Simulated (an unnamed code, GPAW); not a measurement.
# CdF2 (model structure) sheet: optical absorption, part 2 of 2

Wanted: the polarisability per area and the absorbance of a CdF2 (model structure) sheet. The structure is a model built here, which may or may not match a known phase. The cell is first relaxed with the unnamed code.

GPAW 26.7.0; DFT, LDA, plane-wave PAW (GPAW data sets), scalar-relativistic, RPA, optical limit.

So far: The structure; Relaxation.

### Step 3. Ground state

First the ground state: is it a metal or has it a gap?

This step: DFT, LDA, plane-wave PAW (GPAW data sets), scalar-relativistic, ground state (GPAW 26.7.0).

The cell differs from the one that the last finished run ended in (c 28.128 → 18.821 Å).

The input, gs.py:

```python
from ase import Atoms
from ase.dft.bandgap import bandgap
from gpaw import GPAW, PW, FermiDirac

atoms = Atoms(['Cd', 'F', 'F'],
              cell=[[3.322754250696, 0.886006940330, 0.000000000000],
                    [0.890635283611, 3.321516656652, 0.000000000000],
                    [0.000000000000, 0.000000000000, 18.820760460000]],
              scaled_positions=[[0.172100299300, 0.337566692400, 0.500000000000],
                                [0.838895639375, 0.004362032475, 0.448319418200],
                                [0.505304959225, 0.670771352325, 0.551680581800]],
              pbc=[True, True, False])
atoms.calc = GPAW(mode=PW(400), xc='LDA', kpts={'size': (8, 8, 1), 'gamma': True},
                  occupations=FermiDirac(0.05), maxiter=150, txt='gs.txt')
print('energy (eV)', atoms.get_potential_energy())
print('Fermi level (eV)', atoms.calc.get_fermi_level())
print('valence electrons', atoms.calc.get_number_of_electrons())
print('gap (eV)', bandgap(atoms.calc, output=None)[0])
print('direct gap (eV)', bandgap(atoms.calc, direct=True, output=None)[0])
atoms.calc.write('gs.gpw')
```

Started as:

```sh
OMP_NUM_THREADS=1 python gs.py
```

Numbers of over 12 decimals in the logs are rounded to 6 here.

Log:

```text
__  _  _
 | _ |_)|_||  |
 |__||  | ||/\| - 26.7.0

Versions:
  Python: 3.12.14
  ASE:    3.29.0
  Numpy:  2.5.5
  Scipy:  1.18.1
  Libxc:  7.0.0

Input parameters:
  mode=PW(ecut=400.0),
  kpts=MonkhorstPack(size=(8, 8, 1), gamma=True),
  maxiter=150,
  occupations=Occupations(name='fermi-dirac', width=0.05, fixmagmom=False),
  xc=XC(name='LDA')

Diagonalizing LCAO Hamiltonian
Converting LCAO to pw mode

            F

        Cd
            F

Atoms  # Å, Bohr magnetons
|   | symbol |        x |        y |         z |    initial magnetic moments |
| 0 |     Cd | 0.872496 | 1.273715 |  9.410380 | ( 0.0000,  0.0000,  0.0000) |
| 1 |      F | 2.791329 | 0.757756 |  8.437712 | ( 0.0000,  0.0000,  0.0000) |
| 2 |      F | 2.276417 | 2.675682 | 10.383048 | ( 0.0000,  0.0000,  0.0000) |

Unit cell  # Å
| periodic |        x |        y |         z |   lengths |    angles |
|      yes | 3.322754 | 0.886007 |  0.000000 |  3.438852 | 90.000000 |
|      yes | 0.890635 | 3.321517 |  0.000000 |  3.438852 | 90.000000 |
|       no | 0.000000 | 0.000000 | 18.820760 | 18.820760 | 60.059302 |

Number of symmetries: 1
Symmetry operations  # r_c * U_cc + t_c -> r_c
|   | kind |            matrix            |
| 0 |  E   |  1, 0, 0,  0, 1, 0,  0, 0, 1 |

BZ-sampling:
  Number of BZ points: 64
  Number of IBZ points: 34

  Monkhorst-Pack size: [8, 8, 1]
  Monkhorst-Pack shift: [0.0625, 0.0625, 0.0]

K-points  # in reciprocal-cell coordinates
|     |                                coordinates |     weight |
|   0 | (  0.00000000,   0.00000000,   0.00000000) | 0.01562500 |
|   1 | (  0.00000000,   0.12500000,   0.00000000) | 0.03125000 |
|   2 | (  0.00000000,   0.25000000,   0.00000000) | 0.03125000 |
|   3 | (  0.00000000,   0.37500000,   0.00000000) | 0.03125000 |
|   4 | (  0.00000000,   0.50000000,   0.00000000) | 0.01562500 |
|   5 | (  0.12500000,  -0.37500000,   0.00000000) | 0.03125000 |
|   6 | (  0.12500000,  -0.25000000,   0.00000000) | 0.03125000 |
|   7 | (  0.12500000,  -0.12500000,   0.00000000) | 0.03125000 |
|   8 | (  0.12500000,   0.00000000,   0.00000000) | 0.03125000 |
|   9 | (  0.12500000,   0.12500000,   0.00000000) | 0.03125000 |
| ... |                                            |            |
|  33 | (  0.50000000,   0.50000000,   0.00000000) | 0.01562500 |

Plane wave coefficients: 3545
Cutoff: 400.0 eV

Spin-components: 1 (collinear spins)
Bands:           17
Projectors:      16
Spin-degeneracy: 2
Datatype:        complex128

Parallelization:
  kpt:    1
  domain: 1
  band:   1

Density:
  Valence electrons: 26.0
  Components: 1
  Grid points: [16 16 90]
  Charge: 0.0  # |e|

Potential:
  Grid points: [16 16 90]

species:
  Cd:
    name:    Cadmium
    id:
    Z:       48.0
    valence: 12
    core:    36
    charge:  0.0  # [|e|]
    compensation charges:
      type: gauss
      rc: 0.38  # [Å]
      lmax: 2
    cutoffs:
      filter: 2.12  # [Å]
      core: 2.62  # [Å]
    projectors
    | kind |    occ | energy [eV] | rcut [Å] |
    |   5s |  2.000 |      -5.950 |    1.191 |
    |   5p |  0.000 |      -1.328 |    1.228 |
    |   4d | 10.000 |     -11.904 |    1.164 |
    |    s |        |      21.261 |    1.191 |
    |    p |        |      25.883 |    1.228 |
    |    d |        |      15.307 |    1.164 |

    Using partial waves for Cd as LCAO basis

  F:
    name:    Fluorine
    id:
    Z:       9.0
    valence: 7
    core:    2
    charge:  0.0  # [|e|]
    compensation charges:
      type: gauss
      rc: 0.20  # [Å]
      lmax: 2
    cutoffs:
      filter: 1.14  # [Å]
      core: 0.74  # [Å]
    projectors
    | kind |    occ | energy [eV] | rcut [Å] |
    |   2s |  2.000 |     -29.647 |    0.635 |
    |   2p |  5.000 |     -11.293 |    0.635 |
    |    s |        |      -2.435 |    0.635 |
    |    p |        |      15.918 |    0.635 |
    |    d |        |       0.000 |    0.635 |

    Using partial waves for F as LCAO basis

Reference energy: -157433.884236  # eV

eigensolver:
  PPCG
  Converge bands: occupied
  niter=2

density mixing:
  MSR1-Mixer
  Pratt-step length: 0.05
  Maximum mixing coefficient: 0.75
  Old densities: 10
  SVD Regularization: 0.005
  Good broyden scale: 1.0
  Trust region scale: 1.0
  Backstep threshold: 4.0
  History deletion threshold: 6.0
  Fourier metric: weight=20.0, sigma=0.015

occupation numbers:
  Fermi-Dirac:
    width: 0.0500  # eV

poisson solver:
  ecut: 3200.0  # eV

xc functional:
  name: None

convergence criteria:
- Maximum [total energy] change in last 3 cyles: 0.0005 eV / valence electron
- Maximum integral of absolute [dens]ity change: 0.0001 electrons / valence electron
- Maximum integral of absolute [eigenst]ate change: 4e-08 eV^2 / valence electron
maximum number of iterations: 150

SCF iterations
|iter     |      energy | eigst |  dens |
|iter:   1||  -11.371165 | -0.73 |       |
|iter:   2||  -11.064329 | -2.15 | -1.09 |
|iter:   3||  -10.106751 | -0.74 | -1.13 |
|iter:   4||  -10.067291 | -2.93 | -1.55 |
|iter:   5||  -10.057954 | -3.22 | -1.91 |
|iter:   6||  -10.057978c| -4.90 | -2.97 |
|iter:   7||  -10.057991c| -6.33 | -3.38 |
|iter:   8||  -10.057991c| -7.51c| -3.98 |
|iter:   9||  -10.057991c| -7.84c| -4.95c|

Converged in 9 steps
Energy contributions relative to reference atoms: (reference = -157433.884236)

Energy contributions:
  Kinetic:          20.501417
  Coulomb:         -15.853607
  Zero:              0.432528
  External:          0.000000
  Xc:              -15.138330
  Entropy:          -0.000000
  Spinorbit:         0.000000
  ----------------------------
  Free energy:     -10.057991
  Extrapolated:    -10.057991

dipole moment: (-6.080808, -11.934443, -0.000048)  # |e|*Ang

Fermi level: -5.160
Eigenvalues  # (at kpt = [0.000, 0.000, 0.000])
| band index |      eig [eV] | occ [0-2] |
|          0 |       -27.360 |     2.000 |
|        ... |               |           |
|          5 |       -11.130 |     2.000 |
|          6 |       -11.130 |     2.000 |
|          7 |        -8.557 |     2.000 |
|          8 |        -8.426 |     2.000 |
|          9 |        -8.422 |     2.000 |
|         10 |        -8.046 |     2.000 |
|         11 |        -6.735 |     2.000 |
|         12 |        -6.731 |     2.000 |
|         13 |        -3.007 |     0.000 |
|         14 |         0.316 |     0.000 |
|         15 |         1.835 |     0.000 |
|         16 |         2.389 |     0.000 |

Gap: 3.724 eV
Transition (v -> c):
  (s=0, k=0, n=12, [0.00, 0.00, 0.00]) -> (s=0, k=0, n=13, [0.00, 0.00, 0.00])
No difference between direct/indirect transitions
vacuum-level: 2.120  # V

--- standard output ---
energy (eV) -10.057991
Fermi level (eV) -5.159877
valence electrons 26.0
gap (eV) 3.723678
direct gap (eV) 3.723678
```

Read-outs, printed or worked out from the files:

| Quantity | Value |
| --- | --- |
| energy | -10.06 eV |
| Fermi energy | -5.160 eV |
| gap on the k-mesh | 3.724 eV |
| direct gap on the mesh | 3.724 eV |
| electrons | 26 |

There is a gap, 3.72 eV on this mesh (points off the mesh can give less), so no carriers' term is needed.

### Step 4. Bands for the response

The response needs many more empty bands than the density does.

This step: DFT, LDA, plane-wave PAW (GPAW data sets), scalar-relativistic, bands at fixed density (GPAW 26.7.0).

The input, nscf.py:

```python
from ase.dft.bandgap import bandgap
from gpaw import GPAW, FermiDirac

calc = GPAW('gs.gpw').fixed_density(kpts={'size': (24, 24, 1), 'gamma': True}, nbands=54, convergence={'bands': 48},
                                    occupations=FermiDirac(0.001), txt='nscf.txt')
print('gap (eV)', bandgap(calc, output=None)[0])
print('direct gap (eV)', bandgap(calc, direct=True, output=None)[0])
print('top band over the Fermi level (eV)', min(calc.get_eigenvalues(kpt=k)[47] for k in range(len(calc.get_ibz_k_points()))) - calc.get_fermi_level())
calc.write('full.gpw', mode='all')
```

Started as:

```sh
OMP_NUM_THREADS=1 python nscf.py
```

Log:

```text
Diagonalizing LCAO Hamiltonian
Converting LCAO to pw mode
convergence criteria:
- Maximum integral of absolute [eigenst]ate change: 4e-08 eV^2 / valence electron
maximum number of iterations: 150

SCF iterations
|iter     |      energy | eigst |  dens |
|iter:   1||             | +3.42 |       |
|iter:   2||             | +2.04 |       |
|iter:   3||             | +1.01 |       |
|iter:   4||             | -0.17 |       |
|iter:   5||             | -1.21 |       |
|iter:   6||             | -2.05 |       |
|iter:   7||             | -2.77 |       |
|iter:   8||             | -3.44 |       |
|iter:   9||             | -4.10 |       |
|iter:  10||             | -4.71 |       |
|iter:  11||             | -5.33 |       |
|iter:  12||             | -5.91 |       |
|iter:  13||             | -6.55 |       |
|iter:  14||             | -7.09 |       |
|iter:  15||             | -7.64c|       |
SCF steps: 15
  __  _  _
 | _ |_)|_||  |
 |__||  | ||/\| - 26.7.0

Versions:
  Python: 3.12.14
  ASE:    3.29.0
  Numpy:  2.5.5
  Scipy:  1.18.1
  Libxc:  7.0.0

Input parameters:
  mode=PW(ecut=400.0),
  convergence={'bands': 48},
  gpts=array([16, 16, 90]),
  kpts=MonkhorstPack(size=(24, 24, 1), gamma=True),
  maxiter=150,
  nbands=54,
  occupations=Occupations(name='fermi-dirac', width=0.001, fixmagmom=False),
  parallel={},
  xc=XC(name='LDA')

--- standard output ---
gap (eV) 3.723678
direct gap (eV) 3.723678
top band over the Fermi level (eV) 22.438548
```

### Step 5. Dielectric function, RPA

Transitions between filled and empty bands, summed over the zone, give the optical response, so mesh, band count and broadening shape it.

The induced potential is part of this response.

This step: DFT, LDA, plane-wave PAW (GPAW data sets), scalar-relativistic, RPA, optical limit (GPAW 26.7.0).

The input, df.py:

```python
from gpaw.response.df import DielectricFunction

df = DielectricFunction('full.gpw', frequencies={'type': 'nonlinear', 'domega0': 0.03, 'omega2': 8},
                        ecut=50,
                        eta=0.2,
                        nbands=48,
                        truncation='2D',
                        txt='df.txt')
for direction in ['x', 'y', 'z']:
    df.get_polarizability(xc='RPA', direction=direction, filename=f'df_{direction}.csv')
```

Started as:

```sh
OMP_NUM_THREADS=1 python df.py
```

Log:

```text
Using integrator: PointIntegrator
NonLinearFrequencyDescriptor(from 0.000 to 46.898 eV, 457 points)
Nonperiodic BCs:  [False False  True]
Using integrator: PointIntegrator
NonLinearFrequencyDescriptor(from 0.000 to 46.898 eV, 457 points)
Nonperiodic BCs:  [False False  True]

Calculating chi0 body with:
    Ground state adapter containing:
    Number of spins: 1
    Number of kpoints: 576
    Number of irreducible kpoints: 290
    Number of completely occupied states: 13
    Number of partially occupied states: 13

    Linear response parametrization:
    q_c: [0.0, 0.0, 0.0]
    Number of frequency points: 457
    Planewave cutoff: 50.0
    Number of bands: 48
    Number of planewaves: 123
    Broadening (eta): 0.2

Integrating chi0 body.

Symmetries of q_c:
    Direct symmetries (Uq -> q): 1
    Indirect symmetries (TUq -> q): 1
In total 2 allowed symmetries.

290 groups of equivalent kpoints. 49.652778% reduction.

Integral kind: spectral function

Calculating chi0 optical extensions with:
    Ground state adapter containing:
    Number of spins: 1
    Number of kpoints: 576
    Number of irreducible kpoints: 290
    Number of completely occupied states: 13
    Number of partially occupied states: 13

    Linear response parametrization:
    Number of frequency points: 457
    Planewave cutoff: 50.0
    Number of bands: 48
    Number of planewaves: 123
    Broadening (eta): 0.2
Integrating chi0 head and wings.

Symmetries of q_c:
    Direct symmetries (Uq -> q): 1
    Indirect symmetries (TUq -> q): 1
In total 2 allowed symmetries.

290 groups of equivalent kpoints. 49.652778% reduction.

Integral kind: spectral function wings
```

Numbers from this step:

| Quantity | Value |
| --- | --- |
| static polarisability along x | 0.5167 Å |
| strongest absorbance peak | 15.32 eV |
| peak absorbance | 5.777 % |

Some rows of df_x.csv (energy; Re and Im without local fields; Re and Im with them):

```text
0.000000, 0.530325, 0.000000, 0.516721, 0.000000
0.555532, 0.532551, 0.001620, 0.518892, 0.001580
1.143969, 0.539983, 0.003493, 0.526138, 0.003406
1.768324, 0.554427, 0.005904, 0.540226, 0.005760
2.431988, 0.579394, 0.009487, 0.564595, 0.009265
3.138794, 0.622913, 0.016273, 0.607134, 0.015928
3.893091, 0.705821, 0.045326, 0.688340, 0.044743
4.699832, 0.821961, 0.128292, 0.800753, 0.126800
5.564682, 0.874770, 0.598049, 0.852683, 0.583994
6.494155, 0.543175, 0.555498, 0.525872, 0.544826
7.495775, 0.425443, 0.596021, 0.406035, 0.582276
8.578281, 0.436880, 0.507535, 0.417297, 0.487057
9.751884, 0.166478, 0.889520, 0.182202, 0.857640
11.028587, 0.023521, 0.418374, -0.004675, 0.410344
12.422601, 0.166447, 0.507280, 0.151528, 0.468327
13.950874, -0.017125, 0.480049, -0.012763, 0.438175
15.633783, -0.173139, 0.576394, -0.130671, 0.549478
17.496047, -0.208793, 0.307014, -0.186731, 0.302829
19.567954, -0.152045, 0.276685, -0.121964, 0.261899
21.887015, -0.171991, 0.238262, -0.145570, 0.247526
```

The absorbance of the free sheet, E ∥ x or y has structure finer than the step of the table below, so its rows give means over 1 eV, whole bins alone (the curve runs from 0 to 22.3 eV). Peaks (eV: height): 9.5: 5.19, 12.8: 4.37, 15.3: 5.77.

Values under the direct gap are tails of Lorentzian lines. The absorbance of the free sheet, E ∥ x or y by photon energy; means over each step:

```tsv
photon energy (eV)	absorbance of the free sheet, E ∥ x or y (%)
1	0.00207
2	0.00911
3	0.0291
4	0.148
5	0.765
6	2.17
7	2.43
8	2.58
9	3.45
10	4.69
11	2.88
12	3.28
13	4.02
14	3.91
15	4.81
16	4.89
17	3.78
18	3.16
19	3.04
20	3.16
21	3.06
```

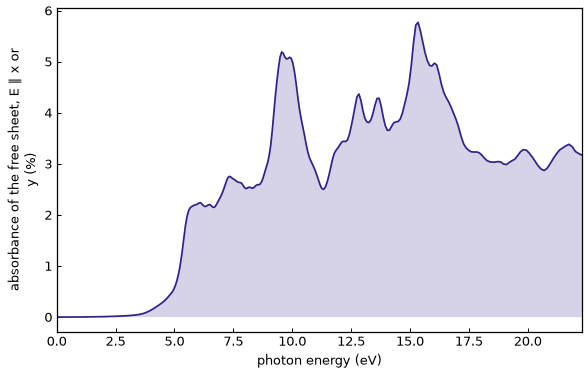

Absorbance of the free sheet, E ∥ x or y against photon energy.

The Im polarisability per area has structure finer than the step of the table below, so its rows give means over 1 eV, whole bins alone (the curve runs from 0 to 22.3 eV). Peaks (eV: height): E ∥ x or y 7.3: 0.607, 9.5: 0.901, 12.8: 0.559, 15.3: 0.627; E ∥ z 11.3: 0.108.

Values under the direct gap are tails of Lorentzian lines. The Im polarisability per area by photon energy; means over each step:

```tsv
photon energy (eV)	E ∥ x or y (Å)	E ∥ z (Å)
1	0.00297	3.1e-4
2	0.00695	6.7e-4
3	0.0149	0.00123
4	0.0564	0.00259
5	0.236	0.0158
6	0.581	0.0380
7	0.559	0.0423
8	0.522	0.0363
9	0.621	0.0291
10	0.777	0.0565
11	0.425	0.0894
12	0.444	0.0659
13	0.507	0.0840
14	0.457	0.0902
15	0.529	0.0946
16	0.506	0.139
17	0.364	0.170
18	0.285	0.194
19	0.259	0.206
20	0.256	0.211
21	0.236	0.255
```

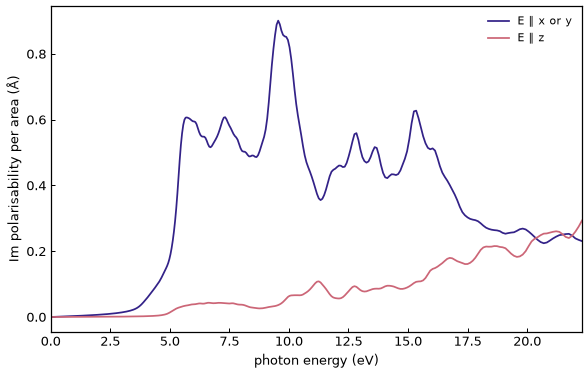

Im polarisability per area against photon energy.

Re polarisability per area against photon energy:

```tsv
photon energy (eV)	E ∥ x or y (Å)	E ∥ z (Å)
0	0.517	0.167
1	0.524	0.167
2	0.547	0.170
3	0.597	0.174
4	0.701	0.183
5	0.880	0.203
6	0.626	0.192
7	0.527	0.182
8	0.368	0.176
9	0.514	0.197
10	0.0384	0.218
11	-0.00825	0.215
12	0.139	0.186
13	0.0252	0.190
14	-0.00368	0.209
15	0.0927	0.226
16	-0.148	0.245
17	-0.219	0.203
18	-0.169	0.226
19	-0.138	0.171
20	-0.142	0.210
21	-0.114	0.168
22	-0.148	0.172
```

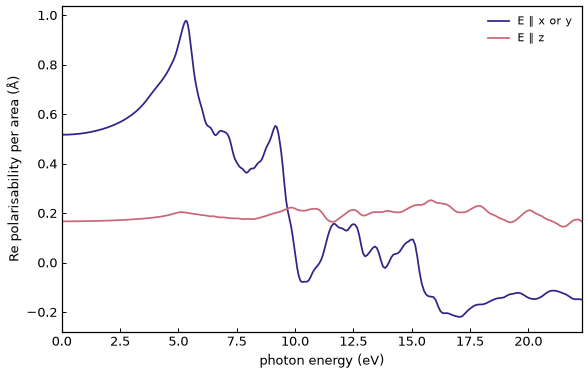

Re polarisability per area, plotted against photon energy.

### Step 6. Outcome

| Property | Result |
| --- | --- |
| static polarisability along x | 0.517 Å |
| strongest absorbance peak | 15.3 eV |
| peak absorbance | 5.78 % |

**Reading.** At this level (LDA, RPA) the CdF2 sheet has a static in-plane polarisability of 0.52 Å and absorbs 0.0 % of green light at normal incidence. In the base run the highest peak of the absorbance is 5.8 % of normally incident light, at 15.32 eV (E ∥ x, up to 22 eV). On the mesh the gap is 3.72 eV and the least direct gap 3.72 eV. Excitons and phonon-assisted transitions are missing; LDA gaps are as a rule too small, which pulls the onset down and the polarisability up. The sum runs over mesh points, so small or evenly spaced maxima can still be ripples of the mesh. The curves end at 22 eV, about where the summed bands run out. GPAW gives the polarisability directly, with the Coulomb interaction cut off across the sheet. In this version of GPAW the matrix elements of the optical limit are incomplete, which can lower ε − 1 by up to a tenth where first-row anions or d states rule, and shift it by more in d metals. Besides steps told in other documents, this task had 1 step that ran out of time; those not told in a step above aren't shown.

[Machine, clock and banner lines and Python warnings are left out of the logs.]

[Logs are printed without paths, hosts, clocks, repeated set-up lines and the standing remarks that a program may print on its own settings, such as how far it seeks lower states.]

[Hosts, paths, dates, database ids (printed as entryN), source tags and the programs' standing remarks are cut or masked in the printed files.]
